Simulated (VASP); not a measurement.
# Electronic density of states of SiC

SiC, hexagonal, space group P6₃mc (No. 186), with a = 3.074 Å and c = 10.065 Å. Calculated in VASP with the r²SCAN functional (12 × 12 × 4 k-points). The curves are smoothed (Gaussian, σ = 0.1 eV). Projections count the spheres around the atoms, so they don't add up to the total; percentages are shares of the projected part. Zero is the top of the valence band.

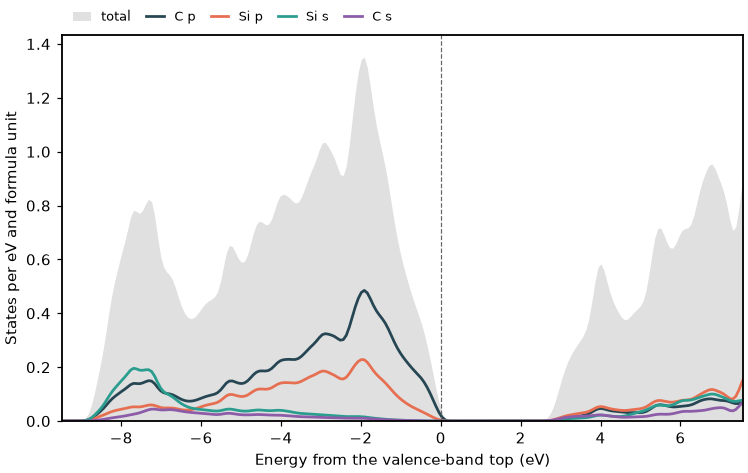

## Questions

1. How wide is the gap?
2. What are the highest filled states made of?
3. Where in the plot is the highest peak of filled states, and what makes it?

## Answers

1. About 2.6 eV.
2. Mostly C p (79 %) with Si p (20 %), counted over the uppermost 1 eV.
3. Near −1.9 eV; mostly C p (66 %) with Si p (31 %).

r²SCAN as a rule gives too small a gap.

The run (VASP, SCF and DOS, r2SCAN+rVV10, SiC, 8 atoms, k-mesh 12×12×4, cutoff 520 eV) took 98 s on 4 MPI ranks of Intel Xeon 6975P-C (Granite Rapids), shared host.
